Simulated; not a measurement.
**AlFe3: density, localisation and related maps**

Input

```
crystal:
  lattice:
    - [0.0, 2.8871421494, 2.8871421494]
    - [2.8871421494, 0.0, 2.8871421494]
    - [2.8871421494, 2.8871421494, 0.0]
  atoms:
    - { symbol: Fe, position: [0.75, 0.75, 0.75], spin: 4.5 }
    - { symbol: Fe, position: [0.25, 0.25, 0.25], spin: 4.5 }
    - { symbol: Fe, position: [0.5, 0.5, 0.5], spin: 4.5 }
    - { symbol: Al, position: [0.0, 0.0, 0.0] }
hamiltonian:
  xc: pbe
  pseudopotentials: { kind: paw }
magnetization:
  spin_polarized: true
kpoints:
  mp_grid: { grid: [8, 8, 8] }
scf:
  occupations: { method: fermi_dirac, width: 0.05 }
output:
  forces: true
  stress: true
  eigenvalues: true
  write_density: true
  write_potential: true
  elf: true
  volumetric_format: npy
```

Command:

```sh
dft run input.yaml --threads 2 --pin off --max-ram 5120MiB --backend cpu --events-out ev --progress --plain --runs-dir out
```

Below, planes, directions and counts refer to the conventional cell (a = 5.77 Å, b = 5.77 Å, c = 5.77 Å, α = 90.00°, β = 90.00°, γ = 90.00°).

Space group Fm-3m; a structure from a database of computed crystals, not necessarily the ambient phase; computed pressure about −3 GPa in this cell; spin-polarised.

The calculation used Kohn-Sham DFT of a periodic cell, PBE, built-in PAW.

Core electrons are frozen (PAW), and the valence fields are smoothed inside the atomic spheres.

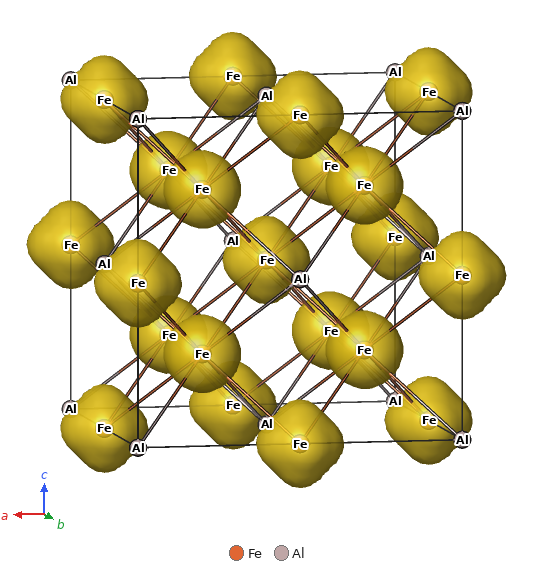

Figure 1. Isosurfaces of the spin density (up minus down) at +0.4 (yellow) and −0.4 e/Å³ (cyan), seen at an oblique angle. Sticks mark near contacts.

**Where is the spin, and how is it ordered?**

The spin density sits on Fe: +2.4 μB (×4) and +2.0 μB (×8) in one cell of 16 atoms, with smaller moments on Al (up to −0.09 μB): parallel moments (a ferromagnetic arrangement) in this solution. The cell of the calculation (4 atoms) carries 6.1 μB of net spin moment. Only one sign reaches the isovalue.

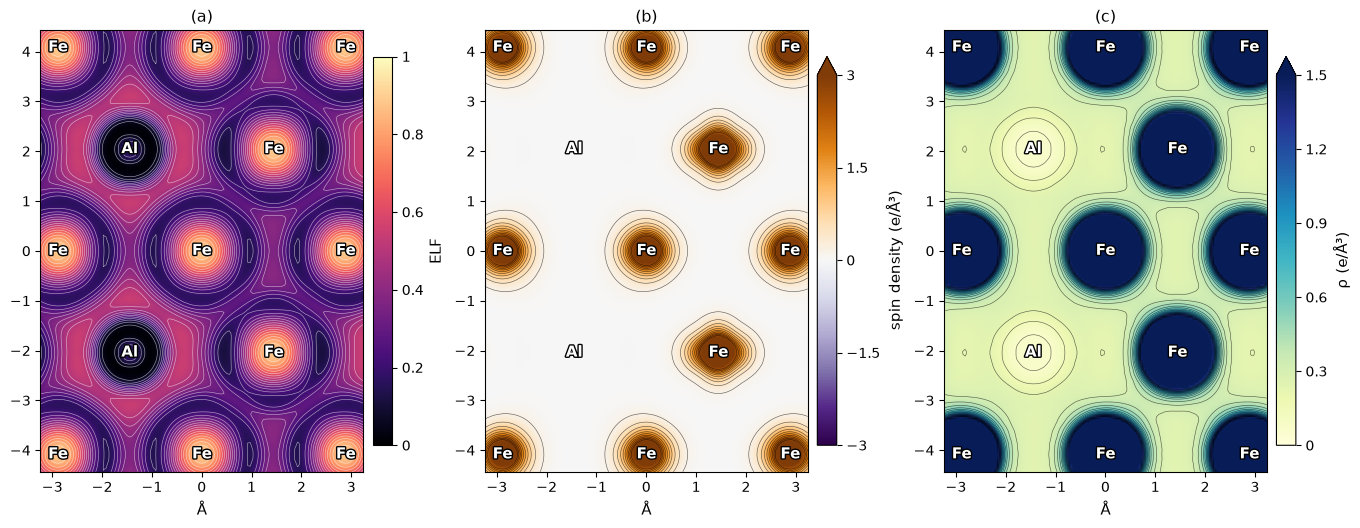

Figure 2. (a) ELF; (b) magnetisation density (up minus down); (c) valence electron density on the (011) plane of the conventional cell.

**Read the bonding off the picture.**

- The plane passes through Fe and Al nuclei.
- Fe–Fe (2.50 Å): the density is about 0.34 e/Å³ at the midpoint; the ELF is about 0.30 at the midpoint; no shared electron pair shows on this line.
- Al–Fe (2.50 Å): the density is about 0.29 e/Å³ at the midpoint; the ELF is about 0.35 at the midpoint.
- Between the atoms the lowest density in this plane is 0.22 e/Å³.
- The features right at Fe lie inside the PAW spheres, where the map follows smoothed inner orbitals and isn't to be read closely.

**Does the calculation make it a metal, or give it a gap?**

It is metallic or semimetallic at this level of theory: no gap opens.

The PBE single point behind this (4 atoms in its input) took 5.2 s on 2 threads of Arm Neoverse V2, with a peak memory of 0.42 GiB. The host was shared, and the program was a development build.
